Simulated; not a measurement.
# Counting the atoms in a cell of ScPt₃

ScPt₃ (space group Pm3̄m, No. 221); a = 4.006 Å. This is the relaxed structure, by PBE.

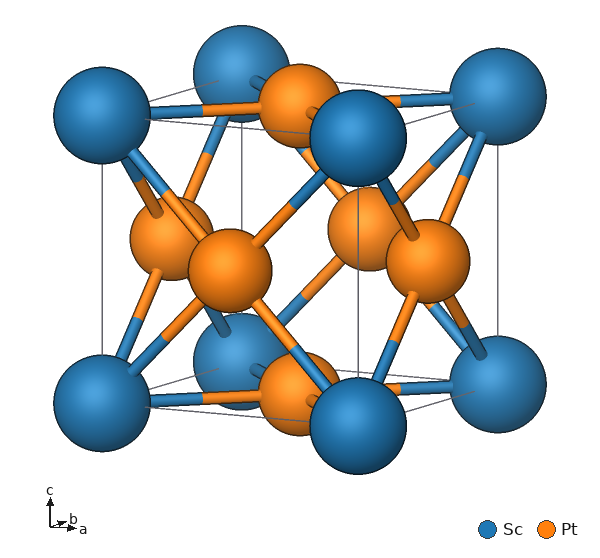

An atom on a face belongs half to this cell, one on an edge a quarter and one at a corner an eighth, since the neighbouring cells share it. That gives:

| element | place | drawn | share of each | atoms |
| --- | --- | --- | --- | --- |
| Sc | at a corner | 8 | 1/8 | 1 |
| Pt | on a face | 6 | 1/2 | 3 |

So the cell holds 1 Sc and 3 Pt, which is one formula unit of ScPt₃.

Its volume is 64.31 Å³ and the atoms in it weigh 630.21 u, so the density is 630.21 × 1.6605 / 64.31 = 16.27 g/cm³.

Run time: 13 s on 4 threads of Arm Neoverse N1, shared host (cell relaxation, PBE, ScPt3, 4 atoms, k-mesh 8×8×8, cutoff 420 eV).
